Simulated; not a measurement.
# Be3N2 (P6_3/mmc): Rh_Be, q = +2, part 2 of 2

How does the lattice of Be3N2 (P6_3/mmc) respond to Rh_Be at charge +2, and which states lie at the filling edge? The model is a cell of 120 host atoms with 1 Be taken out and 1 Rh put in.

Plane-wave PAW DFT, PBEsol; relaxation and single points of a defect supercell at fixed charge in a uniform background.

So far: The structure; Relaxation, PBEsol.

### 3. Single point on the relaxed structure

Level of this step: plane-wave PAW DFT, PBEsol; single point of a charged defect supercell on the structure relaxed with PBEsol.

Defect states can disperse in a cell of this size, so the energy is taken again at a 2×2×2 shifted mesh, on the relaxed structure. This run also reports how far each state near the gap is spread, and the spin density at the nuclei.

The sampling is now a 2×2×2 shifted mesh.

Contents of qp2_M3.point/input.yaml:

```yaml
crystal:
  checkpoint: "../qp2_M3.relax.run"
  host: checkpoint
total_charge: 2
basis:
  ecutwfc: 420
  xc_grid: 2
hamiltonian:
  xc: pbesol
kpoints:
  mp_grid: { grid: [2, 2, 2], shift: [0.5, 0.5, 0.5] }
magnetization:
  spin_polarized: true
  initial_magnetization: 3
  spin_locking: { lock_magnetization: hard }
scf:
  occupations: { method: fermi_dirac, width: 0.01 }
  max_iter: 80
output:
  forces: true
  eigenvalues: true
  charged_corrections:
    epsilon: [4.54, 4.54, 5.47]
    static_epsilon: [11.71, 11.71, 32.82]
    defect_position: [0.5, 0.5, 0.75]
  eigenstates: { localisation: true }
  populations: true
  efg: {}
checkpoint:
  read: "../qp2_M3.relax.run"
  write: "../qp2_M3.point.run"
  compress: false
  write_wavefunctions: false
  write_every: 100000
```

Run with:

```console
$ dft run input.yaml --threads 8 --pin off --max-ram 22609MiB --backend cpu --events-out ev --progress --plain --runs-dir out
```

Numbers of over 12 decimals in the logs are rounded to 6 here.

The program printed:

```text
[...]
crystal.checkpoint: the structure is that of <dir>, a `relax` run, at its step 10: its result, under pbesol at a charge of 2 e; 120 atoms read, 1 with a starting moment; crystal.structure_sha256 for this input is
Rh: output.efg is read without spin–orbit coupling, which moves field gradients at and beside such atoms by some per cent and up to a factor of two; PAW files take it under magnetization.noncollinear and magnetization.spin_orbit
[...]
Crystal: 120 atoms, lattice volume = 812.349 Å³
Basis set: ecut = 420 eV, 15933 PW (Γ), exchange–correlation on 144×144×144 points (8 copies of the dense FFT grid, shifted against one another)
Bands: 320, of which v1, the nominal top of the filled ones, is band 199 counted from 1 (198 counted from 0)
Symmetry: 1 space group operations
[...]
k-points: 4 of 8 (time reversal used)
[...]
Stability of the state it starts from, as read at its close in the collinear treatment: not read negative (Ritz values of 1 − χ₀K, real part plus size of imaginary part, from 1.1 to 1.2, by its mixing steps under no symmetry); [...]
Starting moments: Σ|m| = 3 μB on 1 of 120 sites; this step starts from the density that it was given
[...]
iter 1 solved again at ethr=8.27e-7 eV; its pass at ethr=3.10e-3 eV (dr2=3.28e-3 eV) is discarded
[...]
SCF iter   7: F=-31065.465524 eV  HF=-31065.465524 eV  |F-HF|=6.44e-9  |Δ(HF+E_count)|=   2.71e-8  Δρ=7.92e-7 (↑7.92e-7 ↓7.43e-7)  dr2=1.27e-8  dr2_m=1.26e-9  M=3.000 μB ∫|m|=3.092 μB  ethr=2.52e-11  ⟨swp⟩=19.5  Hψ=13624  notcnv=0
SCF 1 converged in 7 iterations: F = -31065.465524 eV  dr2 = 1.27e-8
[...]
SCF converged after 7 iterations
[...]
Magnetization: 3.0000 μB (200.0000 up, 197.0000 down)
Absolute magnetization: 3.0917 μB (∫|ρ↑−ρ↓|, with the PAW one-centre terms)
[...]
Per-site moments (μB) at R_I (Å): [(0.000573261, 0.682861), (2.9524228660170724e-5, 0.678407), (0.000395854, 0.684408), [... 117 left out ...]
Free energy (F): -31065.465524 eV
[...]
Internal energy: -31065.465524 eV  (E = F + TS)
E sigma→0 (E₀):  -31065.465524 eV
Entropy (-TS):   -0.000000 eV (-0.000 meV/atom)
Fermi energy:    8.741359 (↑ 9.500052, ↓ 8.263989) eV
[...]
--- Forces (eV/Å), atoms counted from 1 ---
  atom   1  Be     0.00274078     0.00104332    -0.00919955
  atom   2  Be    -0.00117585    -0.00194994    -0.00671052
  [... 3 atoms left out ...]
  atom   6  Be    -0.00172370     0.01687952     0.01435662
  [... 23 atoms left out ...]
  atom  30  N     -0.01772498    -0.03774919     0.00523987
  [... 63 atoms left out ...]
  atom  94  Be     0.00961622    -0.00187875     0.00701264
  [... 2 atoms left out ...]
  atom  97  Be     0.00249522     0.00048753    -0.00743093
  atom  98  Be    -0.00099372    -0.00198847    -0.02027122
  [... 7 atoms left out ...]
  atom 106  Rh    -0.00882678    -0.02491256    -0.01520845
  [... 2 atoms left out ...]
  atom 109  N     -0.00074559    -0.00227588     0.00008707
  [... 2 atoms left out ...]
  atom 112  N     -0.00010248    -0.00648731     0.00287778
  [... 5 atoms left out ...]
  atom 118  N      0.02570756     0.02558234    -0.00649774
  atom 119  N     -0.01868020     0.03141327     0.00234082
  [... 1 atom left out ...]
  max |Σ_I F_I| component: 5.57e-5 eV/Å
--- PAW observables at the nuclei: V_zz in 10²¹ V/m², potentials from the cell's mean, atoms counted from 1 ---
  [... 10 lines on atoms farther from the defect left out ...]
  atom   6  Be V_zz =    -0.253938   η = 0.4291   by run symmetry: allowed
            electrostatic potential = -243.825541 V   contact ρ = 235.667315 e/Å³   contact ρ_s (e/Å³): all electrons -0.003822, valence -0.001936
  [... 46 lines on atoms farther from the defect left out ...]
  atom  30  N  V_zz =    -3.076774   η = 0.0937   by run symmetry: allowed
[...]
atom  94  Be V_zz =    +0.270138   η = 0.5016   by run symmetry: allowed
[...]
atom  97  Be V_zz =    +0.277971   η = 0.5483   by run symmetry: allowed
[...]
atom  98  Be V_zz =    -0.261214   η = 0.2120   by run symmetry: allowed
[...]
atom 106  Rh V_zz =    +3.233174   η = 0.8965   by run symmetry: allowed
[...]
atom 109  N  V_zz =    +1.574411   η = 0.7654   by run symmetry: allowed
[...]
atom 112  N  V_zz =    +1.592775   η = 0.7700   by run symmetry: allowed
[...]
atom 118  N  V_zz =    +4.967381   η = 0.2192   by run symmetry: allowed
[...]
atom 119  N  V_zz =    -3.122010   η = 0.0226   by run symmetry: allowed
[...]
F Makov-Payne    = n/a  (the rows are of the electrons' constant alone; dft place-levels tells what screens the charge)
[...]
--- Band table (eV; the first three rows and the last of 8) ---
[...]
[... further k-points left out ...]
--- Löwdin populations: 120 sites ---
  site symbol       q [e]    m [muB]
     0     Be      0.5166     0.0000
     1     Be      0.5183    -0.0002
  [... 3 atoms left out ...]
     5     Be      0.5107     0.0004
  [... 23 atoms left out ...]
    29      N      6.4171     0.3360
  [... 63 atoms left out ...]
    93     Be      0.5113    -0.0022
  [... 2 atoms left out ...]
    96     Be      0.5112    -0.0022
    97     Be      0.5113     0.0003
  [... 7 atoms left out ...]
   105     Rh     16.2416     1.3413
  [... 2 atoms left out ...]
   108      N      6.6452     0.1888
  [... 2 atoms left out ...]
   111      N      6.6443     0.1902
  [... 5 atoms left out ...]
   117      N      6.5167     0.1912
   118      N      6.4124     0.3488
  [... 1 atom left out ...]
  spilling = 0.046182 (of n_electrons = 397.000000)
```

The job ended after 2.6 min (8 threads of Arm Neoverse V2, shared host; peak memory 8.9 GiB; 17 min of CPU time).

Under PBEsol at a 2×2×2 shifted mesh the largest force component on this structure is 0.05 eV/Å.

States next to the filling edge at the first k-point, on the run's own zero (eigenstates.tsv). The participation number counts the atoms that a state is spread over, of 120; bands count from 0.

```csv
spin,band,energy (eV),occupation,participation,largest share on,share
down,191,7.587,1.00,55.1,N29,0.05
down,192,7.684,1.00,44.6,Rh106,0.06
down,193,7.714,1.00,42.5,N87,0.07
down,194,7.767,1.00,58.6,N57,0.04
down,195,7.861,1.00,11.3,Rh106,0.28
down,196,8.012,1.00,45.7,N26,0.04
down,197,8.398,0.00,5.1,Rh106,0.41
down,198,9.631,0.00,4.3,Rh106,0.44
down,199,9.861,0.00,4.3,Rh106,0.44
down,200,10.297,0.00,5.4,Rh106,0.39
down,201,12.653,0.00,106.8,Be16,0.02
up,194,7.705,1.00,47.7,N117,0.06
up,195,7.740,1.00,53.9,N56,0.05
up,196,7.806,1.00,30.4,Rh106,0.12
up,197,7.992,1.00,43.0,N26,0.05
up,198,8.837,1.00,5.4,Rh106,0.37
up,199,9.081,1.00,5.3,Rh106,0.37
up,200,9.918,0.00,5.6,Rh106,0.38
up,201,12.634,0.00,108.3,Be16,0.02
up,202,12.678,0.00,86.5,Be108,0.03
up,203,12.793,0.00,95.2,Be47,0.02
up,204,13.250,0.00,78.4,Be48,0.04
```

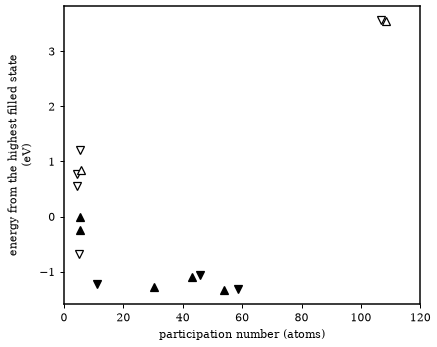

States next to the filling edge at the first k-point: energy against spread. Filled marks are occupied, open marks empty; triangles up and down are the spins.

Under PBEsol at the first k-point of a 2×2×2 shifted mesh, the highest filled state is spin up, spread over 5 of 120 atoms, and the lowest empty one, 0.68 eV below it, is spin down, spread over 5 of 120 atoms.

Valence electrons by atom (Löwdin), nearest atoms first, with the excess over far atoms of the same element, which can also hold differences between inequivalent host sites (the log counts sites from 0):

```csv
atom,distance from the centre (Å),electrons,excess
Rh106,0.22,16.242,-
N118,1.76,6.517,-0.308
N30,1.95,6.417,-0.408
N119,1.96,6.412,-0.412
Be94,2.41,0.511,-0.005
N112,2.41,6.644,-0.180
N109,2.42,6.645,-0.180
Be97,2.42,0.511,-0.005
```

The largest moments in the atoms' spheres: Rh106 1.03, N119 0.19, N30 0.18, N112 0.14, N109 0.14, N118 0.11 μB.

Isotropic hyperfine couplings from the contact spin densities (Fermi contact term with core polarisation, no dipolar part), the largest:

| atom | isotope | distance from the centre (Å) | contact spin density (e/Å³) | A (MHz) |
| --- | --- | --- | --- | --- |
| N109 | 14N | 2.42 | 0.763 | 12.2 |
| N112 | 14N | 2.41 | 0.763 | 12.2 |
| Rh106 | 103Rh | 0.22 | 1.47 | -10.3 |
| N118 | 14N | 1.76 | 0.210 | 3.3 |
| Be48 | 9Be | 2.90 | 0.0526 | -1.6 |
| Be107 | 9Be | 2.89 | 0.0524 | -1.6 |
| Be17 | 9Be | 3.00 | 0.0453 | -1.4 |
| Be108 | 9Be | 3.00 | 0.0426 | -1.3 |
| N30 | 14N | 1.95 | 0.0616 | 1.0 |
| N119 | 14N | 1.96 | 0.0615 | 1.0 |

From the caveats of place-levels on the PBEsol run of this state at a 2×2×2 shifted mesh, each cut to its opening words:

- charge +2 (3 μB): it parts from the run at its places by a charge that spreads by about 1.5 Å along one vector (1.5 Å or more is wide), by its potential at epsilon [4.54, 4.54, [...]
- charge +2 (3 μB): its displacements don't fall off away from the defect: farther atoms stand 0.018 Å off the host's places
- charge +2 (3 μB): its moments are held at its close (magnetization.spin_locking), by a field of 0.343 eV a Bohr magneton, and its energy and levels are of the state that this [...]

### 4. Results

```
charge                                                                 : +2
total moment                                                           : 3.00 μB, locked in the input
energy over the lowest state of this charge, uncorrected               : 1.33 eV
energy gained in the first finished relaxation of this state as set up : 7.09 eV, from the randomly displaced start
largest displacement from the ideal sites                              : 0.33 Å
neighbours of Rh106                                                    : N 1.86, N 1.86, N 1.98, Be 2.41, Be 2.42, N 2.42, Be 2.42, Be 2.42, N 2.42 Å
correction by place-levels, image charge and alignment (PBEsol)        : 1.26 eV
move of Rh106 off its site                                             : 0.22 Å
highest filled state at the first k-point                              : spin up, spread over 5 of 120 atoms
lowest empty state at the first k-point                                : 0.68 eV below it, spin down, spread over 5 of 120 atoms
largest moment in an atom's sphere                                     : 1.03 μB on Rh106
largest contact hyperfine coupling                                     : 12.2 MHz (14N, N109)
```

In words: At charge +2 the cell relaxes by 7.09 eV from its start (a figure that depends in part on that start) in its first finished relaxation; after the last one (PBEsol) atoms stand up to 0.33 Å from the ideal sites; at the first k-point the highest filled state is spread over 5 of 120 atoms and the lowest empty one lies 0.68 eV below it. place-levels (PBEsol) holds charge +2 at 1 μB (lowest), 3 μB (1.26 eV over the lowest) and 5 μB (2.70 eV over the lowest), and puts (+2/+1) at 0.95 eV above the valence top, with a gap of 3.25 eV. Another run of this charge, with another spin or start, lies 1.33 eV lower under PBEsol at a 2×2×2 shifted mesh, so this is not the ground state. The energy fell by 7.086 eV from the randomly displaced start; against the sites as typed, N119 ends farthest off, by 0.33 Å, once the mean shift is taken out. Keep in mind: PBEsol makes the gap too small and tends to spread out bound carriers; spin–orbit coupling, which can matter with heavy atoms, is left out.

[Logs are printed without paths, hosts, clocks, repeated set-up lines and the standing remarks that a program may print on its own settings, such as how far it seeks lower states.]

[Hosts, paths, dates, database ids (printed as entryN), source tags and the programs' standing remarks are cut or masked in the printed files.]

[A defect's name tells the site on which it was built; relaxed atoms can leave that site.]

[For some hosts the program warned that the k-mesh of the response run may be too coarse for force constants and the static dielectric constant; such warnings are not shown here.]
